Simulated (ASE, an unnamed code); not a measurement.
**Structural relaxation of Rb2S3 (Cmc2_1) (80 atoms)**

How does Rb2S3 (Cmc2_1) (80 atoms) relax, and what do bonds, charges and levels look like afterwards?

Program: the unnamed code. Level of theory: Kohn-Sham DFT, LDA, PAW (set soft_2), plane waves. Results are calculated unless marked as measured.

## 1. Set-up

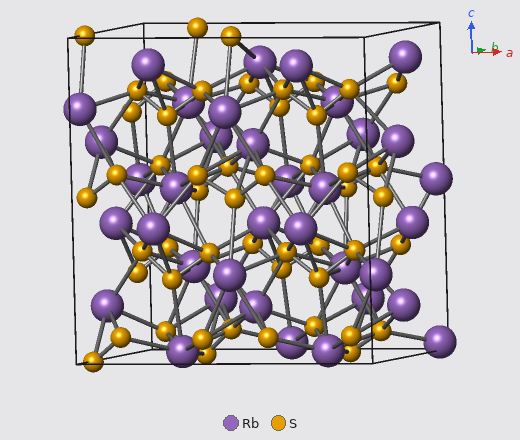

Start, viewed slightly off an axis; rubidium purple, sulfur orange. Some periodic images of atoms are drawn too.

The cell holds 80 atoms: 32 Rb and 48 S. Cell: a = 15.026 Å, b = 10.375 Å, c = 15.538 Å, α = 90.0°, β = 90.0°, γ = 90.0°. It derives from Rb2S3 (Cmc2_1), repeated 2×1×2. Rb2S3, space group Cmc2_1, structure from the Crystallography Open Database, 2 x 1 x 2 conventional cells; every coordinate displaced by a Gaussian of 0.06 Å.

Limits known from the start: Only the Γ point is sampled, in a cell whose shortest periodic width is 10 Å.

## 2. Single point at the start

A single point comes first, to see the forces before anything moves.

The input, input.yaml:

```yaml
crystal:
  lattice:
    - [15.026, 0.0, 0.0]
    - [0.0, 10.375, 0.0]
    - [0.0, 0.0, 15.538]
  atoms:
    - { symbol: Rb, position: [0.25429, 0.93322, 0.15885] }
    - { symbol: Rb, position: [0.25101, 0.08149, 0.41085] }
    - { symbol: Rb, position: [0.99991, 0.42817, 0.15971] }
    - { symbol: Rb, position: [0.00043, 0.56898, 0.40661] }
    [... 70 atom lines left out ...]
    - { symbol: S, position: [0.85915, 0.33758, 0.82576] }
    - { symbol: S, position: [0.63709, 0.66212, 0.57927] }
    - { symbol: S, position: [0.74727, 0.70605, 0.50851] }
    - { symbol: S, position: [0.75725, 0.29718, 0.74788] }
    - { symbol: S, position: [0.49516, 0.21321, 0.49735] }
    - { symbol: S, position: [0.50507, 0.79353, 0.75301] }
kpoints:
  mp_grid: { grid: [1, 1, 1] }
hamiltonian:
  xc: lda
scf:
  occupations: { method: fermi_dirac, width: 0.025 }
output:
  forces: true
  stress: true
  populations: intrinsic
  dos:
    method: { smearing: { sigma: 0.15 } }
    de: 0.1
    projected: { site_lists: { Rb: [Rb], S: [S] } }
  eigenvalues: true
```

The run is started by

```console
dft run input.yaml --threads 4 --pin off --max-ram 8192MiB --backend cpu --events-out ev --progress --plain --runs-dir out
```

Wall time 31 s (4 threads of Arm Neoverse V2, shared host); peak memory 2.5 GiB.

Read from the output:

- free energy: -143265.9295 eV
- free energy per atom: -1790.8241 eV/atom
- SCF cycles: 9
- pressure: -1.911 GPa
- r.m.s. force component: 0.523 eV/Å
- longest force: 4.102 eV/Å
- Fermi energy: 4.773 eV
- gap (highest filled to lowest empty level): 0.9972 eV

The r.m.s. force component of 0.52 eV/Å and the pressure of -1.9 GPa set the starting point.

Neighbours are counted within 2.62 Å (S-S), 3.88 Å (S-Rb).

Length of the force by element and coordination:

| element | coordination | atoms | mean length of the force (eV/Å) | spread | least | most |
| --- | --- | --- | --- | --- | --- | --- |
| Rb | all | 32 | 0.228 | 0.107 | 0.110 | 0.473 |
| Rb | 7 | 17 | 0.180 | 0.0643 | 0.123 | 0.343 |
| Rb | 8 | 15 | 0.282 | 0.120 | 0.110 | 0.473 |
| S | all | 48 | 0.869 | 0.756 | 0.133 | 4.10 |
| S | 4 | 1 | 0.905 | 0 | 0.905 | 0.905 |
| S | 5 | 15 | 1.14 | 0.903 | 0.329 | 4.10 |
| S | 7 | 32 | 0.74 | 0.650 | 0.133 | 3.99 |

## 3. Relaxation

With the cell held, the atoms are moved downhill towards a nearby minimum.

input.yaml, the sections that differ from step 2:

```yaml
output:
  forces: true
relax:
  f_tol: 0.03
  max_steps: 121
# crystal, kpoints, hamiltonian, scf: as in step 2
```

Elapsed: 53 s, on 4 threads; peak memory 2.4 GiB; 3.4 min of CPU time.

The steps of the relaxation:

| step | energy less that of the first step (eV) | largest force component (eV/Å) |
| --- | --- | --- |
| 1 | 0.0000 | 3.7354 |
| 2 | -1.4745 | 1.3903 |
| 3 | -1.9772 | 0.0236 |
| 4 | -1.9772 | 0.0237 |

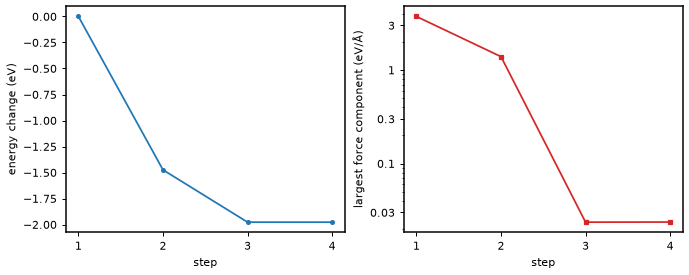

Energy and largest force along the relaxation.

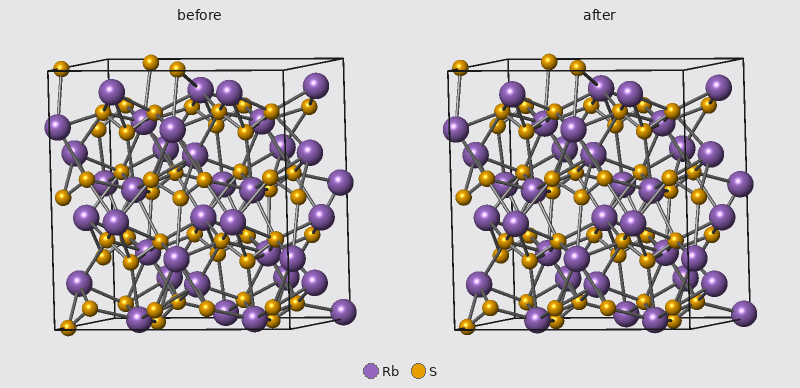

The structure before and after the relaxation, drawn at the same scale.

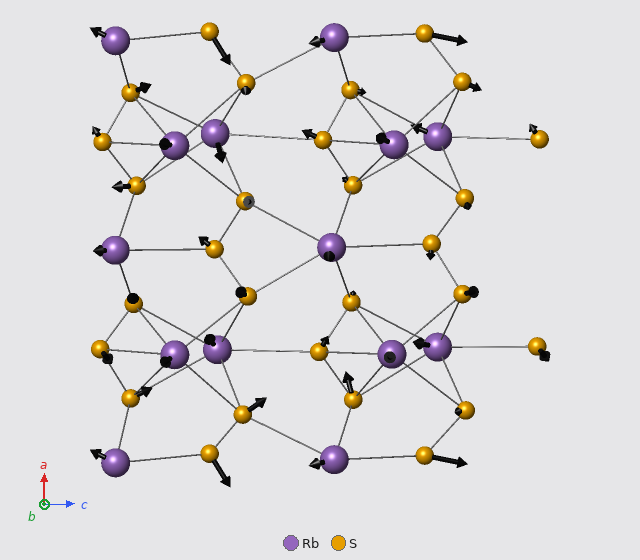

Displacements in the relaxation, exaggerated; the longest in the cell stands for 0.23 Å. Drawn is a slice 4 Å thick, seen along the normal of the ac plane.

The atoms that moved most (Å):

| atom | dx | dy | dz | length |
| --- | --- | --- | --- | --- |
| S40 | -0.046 | 0.002 | 0.224 | 0.229 |
| Rb24 | 0.121 | 0.147 | -0.124 | 0.227 |
| S20 | -0.169 | 0.037 | 0.103 | 0.202 |
| Rb63 | -0.037 | -0.176 | 0.044 | 0.185 |
| S32 | 0.117 | -0.109 | 0.076 | 0.177 |
| Rb42 | -0.040 | 0.150 | -0.077 | 0.174 |
| Rb64 | -0.021 | 0.144 | 0.088 | 0.170 |
| Rb22 | -0.002 | 0.104 | -0.133 | 0.170 |

The relaxation changed the energy by -24.7 meV/atom, and atoms moved by 0.12 Å r.m.s., 0.23 Å at most.

## 4. Distances and neighbours after relaxation

Bonds before and after, by the cutoffs listed below:

| pair | bonds before | bonds after | mean before (Å) | mean after (Å) | spread before (Å) | spread after (Å) |
| --- | --- | --- | --- | --- | --- | --- |
| S-S | 32 | 32 | 2.109 | 2.087 | 0.075 | 0.000 |
| S-Rb | 231 | 224 | 3.419 | 3.392 | 0.130 | 0.086 |

Density 2.93 g/cm³, 30.28 Å³ an atom.

Pair distribution functions g(r), in bins of 0.2 Å:

| r (Å) | total | S-S | S-Rb | Rb-Rb |
| --- | --- | --- | --- | --- |
| 2.00 | 2.24 | 6.20 | 0.00 | 0.00 |
| 2.20 | 0.00 | 0.00 | 0.00 | 0.00 |
| 2.40 | 0.00 | 0.00 | 0.00 | 0.00 |
| 2.60 | 0.00 | 0.00 | 0.00 | 0.00 |
| 2.80 | 0.00 | 0.00 | 0.00 | 0.00 |
| 3.00 | 0.00 | 0.00 | 0.00 | 0.00 |
| 3.20 | 0.92 | 0.00 | 1.90 | 0.00 |
| 3.40 | 5.36 | 1.18 | 10.29 | 0.00 |
| 3.60 | 0.43 | 1.11 | 0.05 | 0.00 |
| 3.80 | 0.99 | 0.84 | 0.70 | 2.17 |
| 4.00 | 0.00 | 0.00 | 0.00 | 0.00 |
| 4.20 | 2.17 | 0.82 | 3.34 | 1.69 |
| 4.40 | 1.26 | 1.39 | 0.00 | 4.75 |
| 4.60 | 0.46 | 0.00 | 0.00 | 2.88 |
| 4.80 | 0.00 | 0.00 | 0.00 | 0.00 |
| 5.00 | 0.51 | 1.08 | 0.24 | 0.00 |
| 5.20 | 1.03 | 2.16 | 0.53 | 0.00 |
| 5.40 | 1.41 | 1.58 | 1.41 | 1.04 |
| 5.60 | 0.79 | 1.34 | 0.64 | 0.00 |
| 5.80 | 1.16 | 1.66 | 0.88 | 0.89 |
| 6.00 | 0.64 | 0.77 | 0.76 | 0.00 |
| 6.20 | 1.42 | 2.09 | 0.87 | 1.58 |
| 6.40 | 1.42 | 1.95 | 0.03 | 4.37 |
| 6.60 | 1.43 | 1.24 | 2.05 | 0.00 |
| 6.80 | 0.99 | 0.57 | 0.97 | 1.95 |
| 7.00 | 0.55 | 0.00 | 1.15 | 0.00 |
| 7.20 | 0.71 | 0.38 | 1.10 | 0.28 |
| 7.40 | 1.20 | 1.37 | 0.83 | 1.90 |

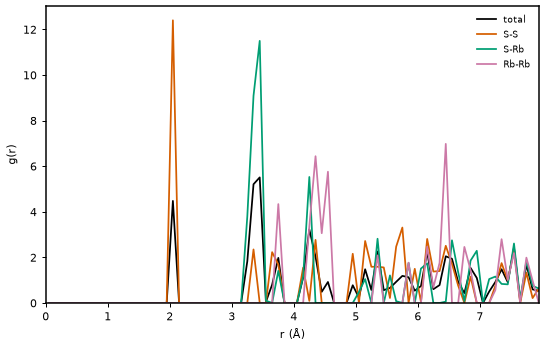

Pair distribution functions.

Bonds by pair of elements; cutoffs follow the first minimum of g(r), held within bounds set by covalent radii, and pairs that aren't listed don't count as bonded:

| pair A-B | cutoff (Å) | bonds | mean length (Å) | spread (Å) | shortest (Å) | B about A | A about B |
| --- | --- | --- | --- | --- | --- | --- | --- |
| S-S | 2.48 | 32 | 2.09 | 0 | 2.09 | 1.33 | 1.33 |
| S-Rb | 3.68 | 224 | 3.39 | 0.086 | 3.20 | 4.67 | 7 |

How many atoms have how many bonded neighbours:

| element | mean | 4 | 7 |
| --- | --- | --- | --- |
| Rb | 7 | 0 | 32 |
| S | 6 | 16 | 32 |

Bond angles, per cent of each kind in bins of 5°:

| angle (°) | S-Rb-S | Rb-S-Rb | Rb-S-S | S-S-S |
| --- | --- | --- | --- | --- |
| 55–60 | 4.8 | 0.0 | 0.0 | 0.0 |
| 60–65 | 2.4 | 0.0 | 0.0 | 0.0 |
| 65–70 | 0.0 | 12.9 | 25.0 | 0.0 |
| 70–75 | 4.8 | 6.2 | 10.9 | 0.0 |
| 75–80 | 11.9 | 9.9 | 14.1 | 0.0 |
| 80–85 | 0.0 | 22.6 | 0.0 | 0.0 |
| 85–90 | 0.0 | 0.0 | 0.0 | 0.0 |
| 90–95 | 1.0 | 0.0 | 0.0 | 0.0 |
| 95–100 | 18.0 | 0.0 | 25.0 | 0.0 |
| 100–105 | 9.5 | 6.5 | 12.5 | 0.0 |
| 105–110 | 0.0 | 0.0 | 0.0 | 100.0 |
| 110–115 | 14.3 | 0.0 | 0.0 | 0.0 |
| 115–120 | 0.0 | 2.6 | 0.0 | 0.0 |
| 120–125 | 0.0 | 3.8 | 0.0 | 0.0 |
| 125–130 | 4.8 | 3.2 | 0.0 | 0.0 |
| 130–135 | 0.0 | 6.5 | 0.0 | 0.0 |
| 135–140 | 9.5 | 10.1 | 0.0 | 0.0 |
| 140–145 | 4.8 | 2.8 | 0.0 | 0.0 |
| 145–150 | 4.8 | 6.5 | 12.5 | 0.0 |
| 150–155 | 0.0 | 6.5 | 0.0 | 0.0 |

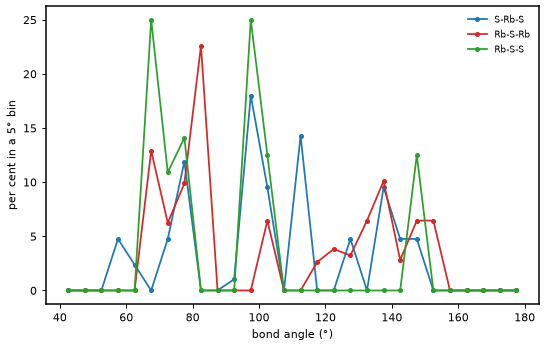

Distributions of the most common bond angles.

Bond angles (no mean is given where the spread exceeds 20°):

| angle | count | mean (°) | spread (°) |
| --- | --- | --- | --- |
| S-Rb-S | 672 | - | - |
| Rb-S-Rb | 496 | - | - |
| Rb-S-S | 256 | - | - |
| S-S-S | 16 | 107 | 0.1 |

Bond length by coordination (bonds to H left out):

| element | coordination | atoms | mean bond length (Å) |
| --- | --- | --- | --- |
| S | 4 | 16 | 2.67 |
| S | 7 | 32 | 3.23 |

By these cutoffs all Rb atoms have 7 and 67 % of S atoms have 7 bonded neighbours.

## 5. Single point at the relaxed geometry

One more single point at the end of the walk gives the fuller output and checks the residual forces.

The input, input.yaml:

```yaml
crystal:
  lattice:
    - [15.026, 0.0, 0.0]
    - [0.0, 10.375, 0.0]
    - [0.0, 0.0, 15.538]
  atoms:
    - { symbol: Rb, position: [0.2508, 0.92212, 0.15583] }
    - { symbol: Rb, position: [0.25069, 0.08148, 0.40597] }
    - { symbol: Rb, position: [0.00013, 0.42229, 0.15637] }
    - { symbol: Rb, position: [0.00011, 0.58065, 0.40612] }
    [... 70 atom lines left out ...]
    - { symbol: S, position: [0.86274, 0.33878, 0.82707] }
    - { symbol: S, position: [0.63852, 0.66117, 0.57732] }
    - { symbol: S, position: [0.75003, 0.70454, 0.50263] }
    - { symbol: S, position: [0.75148, 0.29605, 0.75186] }
    - { symbol: S, position: [0.5017, 0.20487, 0.50151] }
    - { symbol: S, position: [0.50125, 0.7962, 0.75254] }
kpoints:
  mp_grid: { grid: [1, 1, 1] }
hamiltonian:
  xc: lda
scf:
  occupations: { method: fermi_dirac, width: 0.025 }
output:
  forces: true
  stress: true
  populations: intrinsic
  dos:
    method: { smearing: { sigma: 0.08 } }
    de: 0.1
    projected: { site_lists: { Rb: [Rb], S: [S] } }
  eigenvalues: true
  write_density: true
  write_potential: true
  volumetric_format: npy
```

Elapsed: 36 s, on 4 threads; peak memory 2.5 GiB.

The run gave:

```yaml
free_energy: -143267.9067 eV
free_energy_per_atom: -1790.8488 eV/atom
scf_cycles: 9
pressure: -1.726 GPa
r_m_s_force_component: 0.00776 eV/Å
longest_force: 0.02591 eV/Å
fermi_energy: 4.81 eV
spacing_of_highest_filled_and_lowest_empty_level: 1.168 eV
```

Intrinsic-atomic-orbital charges by element and coordination:

| element | coordination | atoms | mean charge (e) | spread | least | most |
| --- | --- | --- | --- | --- | --- | --- |
| Rb | all | 32 | 0.739 | 0.0112 | 0.727 | 0.750 |
| S | all | 48 | -0.492 | 0.295 | -0.702 | -0.0751 |
| S | 4 | 16 | -0.0756 | 3.0e-4 | -0.0761 | -0.0751 |
| S | 7 | 32 | -0.701 | 7.0e-4 | -0.702 | -0.700 |

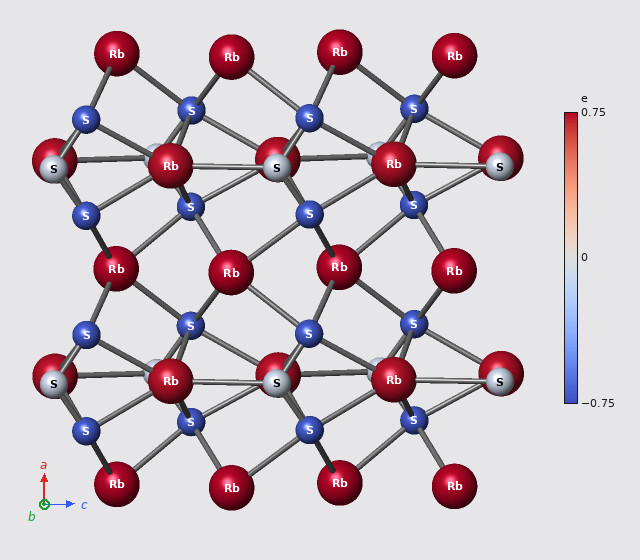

Atoms coloured by intrinsic-atomic-orbital charge. Drawn is a slice 5 Å thick, seen along the normal of the ac plane.

States in the cell by windows of 1 eV, zero at the Fermi level; the larger projections on atomic orbitals stand beside the total:

| from (eV) | to (eV) | total | S p | Rb s | S s | Rb p |
| --- | --- | --- | --- | --- | --- | --- |
| -14 | -13 | 7.3 | 1.2 | 0.2 | 5.3 | 0.6 |
| -13 | -12 | 24.7 | 4.0 | 0.6 | 18.8 | 1.1 |
| -12 | -11 | 118.7 | 2.4 | 0.7 | 3.9 | 111.6 |
| -11 | -10 | 95.9 | 3.4 | 0.6 | 18.1 | 73.7 |
| -10 | -9 | 9.3 | 0.9 | 0.1 | 7.0 | 1.3 |
| -9 | -6 | 0.0 | 0.0 | 0.0 | 0.0 | 0.0 |
| -6 | -5 | 42.8 | 36.8 | 0.9 | 4.1 | 0.4 |
| -5 | -4 | 53.2 | 47.8 | 1.6 | 1.9 | 1.2 |
| -4 | -3 | 0.0 | 0.0 | 0.0 | 0.0 | 0.0 |
| -3 | -2 | 70.9 | 64.8 | 2.3 | 1.2 | 0.8 |
| -2 | -1 | 26.1 | 24.9 | 0.1 | 0.2 | 0.2 |
| -1 | 0 | 31.1 | 29.0 | 0.6 | 0.1 | 0.1 |
| 0 | 1 | 4.0 | 2.7 | 0.4 | 0.6 | 0.0 |
| 1 | 2 | 29.2 | 19.7 | 2.4 | 3.4 | 0.1 |
| 2 | 3 | 35.1 | 20.2 | 5.9 | 2.5 | 0.1 |
| 3 | 4 | 48.1 | 7.8 | 15.7 | 0.9 | 0.2 |

The curve was stored every 0.10 eV, coarse against its broadening of 0.08 eV, so these counts are rough.

Between -26 and -14 eV lie 32 more states.

The stored curve holds about 512 of the 576 electrons; the rest, give or take the few that broadening carries across the Fermi level, lie in deeper levels below its range.

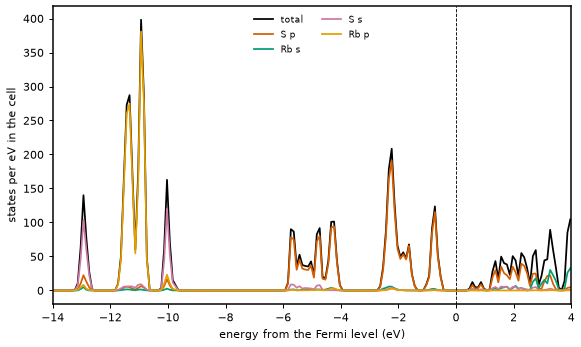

Total and projected density of states, with the broadening of the input.

The levels nearest the highest filled one (over half full), pooled over k-points and spins:

| level less the highest filled one (eV) | occupation |
| --- | --- |
| -0.153 | 2 |
| -0.144 | 2 |
| -0.143 | 2 |
| -0.0386 | 2 |
| -9.0e-4 | 2 |
| 0 | 2 |
| 1.17 | 0 |
| 1.45 | 0 |
| 1.91 | 0 |
| 1.91 | 0 |
| 1.95 | 0 |
| 1.95 | 0 |

Mean intrinsic-atomic-orbital charges: Rb +0.74, S -0.49 e. The largest share in the top eV of filled states is S p (97 % of the projected weight), and in the lowest eV of empty states S p (77 % of the projected weight).

## 6. Results

| Property | Result |
| --- | --- |
| energy change in the relaxation | -24.71 meV/atom |
| r.m.s. displacement | 0.118 Å |
| largest displacement | 0.229 Å |
| free energy per atom | -1790.8488 eV/atom |
| density | 2.93 g/cm³ |
| pressure | -1.726 GPa |
| r.m.s. force component | 0.00776 eV/Å |
| gap (highest filled to lowest empty level) | 1.168 eV |
| wall time of the 3 DFT runs | 2 min |

Relaxation lowers the energy by 24.7 meV/atom and moves atoms by 0.12 Å r.m.s.; the r.m.s. force component goes from 0.52 to 0.0078 eV/Å, the pressure goes from -1.9 to -1.7 GPa, and the gap from 0.997 to 1.17 eV. By the final cutoffs 7 of 263 bonded pairs parted and 0 joined. The r.m.s. move is of the size of the random displacements put into the start (0.104 Å r.m.s. in three dimensions). First to last step the energy falls by 1.977 eV; the largest move, 0.23 Å, is that of S40, with 1 other atom within 2 % of it. The S-Rb bonds go from 3.419 Å (spread 0.130) to 3.392 Å (spread 0.086), and their number from 231 to 224. Counting bonds as in the table, all Rb atoms have 7 and 67 % of S atoms have 7 bonded neighbours. Between filled and empty levels lie 1.17 eV at Γ alone; the mesh holds the band edges only if they fold onto it, so the gap at this level can be narrower or closed, while local or semilocal functionals tend to narrow gaps against experiment.

What to keep in mind: The pressure of -1.7 GPa means that a free cell would contract at this level.

[Logs are printed without paths, hosts, clocks, repeated set-up lines and the standing remarks that a program may print on its own settings, such as how far it seeks lower states.]

[Hosts, paths, dates, database ids (printed as entryN), source tags and the programs' standing remarks are cut or masked in the printed files.]
